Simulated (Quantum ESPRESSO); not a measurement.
# Phonon dispersion of CdS

Hawleyite (CdS), cubic, space group F4̄3m (No. 216), a = 5.762 Å. Frequencies computed with LDA in Quantum ESPRESSO by density-functional perturbation theory on 4 × 4 × 4 wavevectors (a plane-wave cutoff of 544 eV and 8 × 8 × 8 k-points), at the computed lattice constants. The density of states beside it is slightly smoothed.

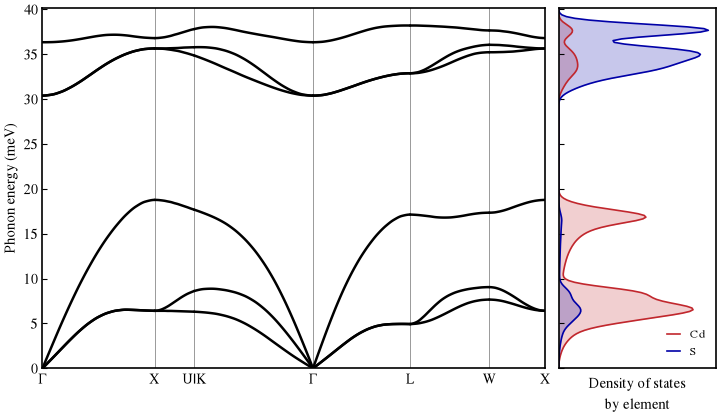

**How many atoms does the primitive cell hold, judging by the number of branches?** Two: there are 6 branches, three for each atom.

**Which of the acoustic branches coincide along a line from Γ?** Along Γ–X, for example, the two lowest branches coincide: they are the transverse acoustic pair, which reaches 6.4 meV at X.

**What is the highest frequency on the path, in meV and in cm⁻¹?** 38.2 meV, which is 308 cm⁻¹.

**What do the slopes of the acoustic branches at Γ tell?** The slopes of the acoustic branches next to Γ give speeds of sound towards X of 1.8 km/s for the two transverse waves and 4.1 km/s for the longitudinal one.

Under the gap Cd carries about 90 % of the kinetic energy, over it S carries about 90 %.

Wall times in the study that this comes from, which may hold more runs than are used here (LDA, CdS, 2 atoms, k-mesh 8×8×8, cutoff 40 Ry), on shared hosts:

| program | run | q-mesh | hardware | wall time |
| --- | --- | --- | --- | --- |
| Quantum ESPRESSO's pw.x | SCF | – | 4 MPI ranks of Intel Xeon 6975P-C (Granite Rapids) | 6 s |
| Quantum ESPRESSO's ph.x | phonons by linear response | 4×4×4 | 4 MPI ranks of Intel Xeon 6975P-C (Granite Rapids) | 28 min |
| Quantum ESPRESSO's matdyn.x | phonon dispersion | 4×4×4 | 1 thread of Intel Xeon 6975P-C (Granite Rapids) | 0.62 s |

Each time is that of one step. Some steps read the files of earlier runs, which need not all be listed here.

[This study's Quantum ESPRESSO runs used version 7.5.]
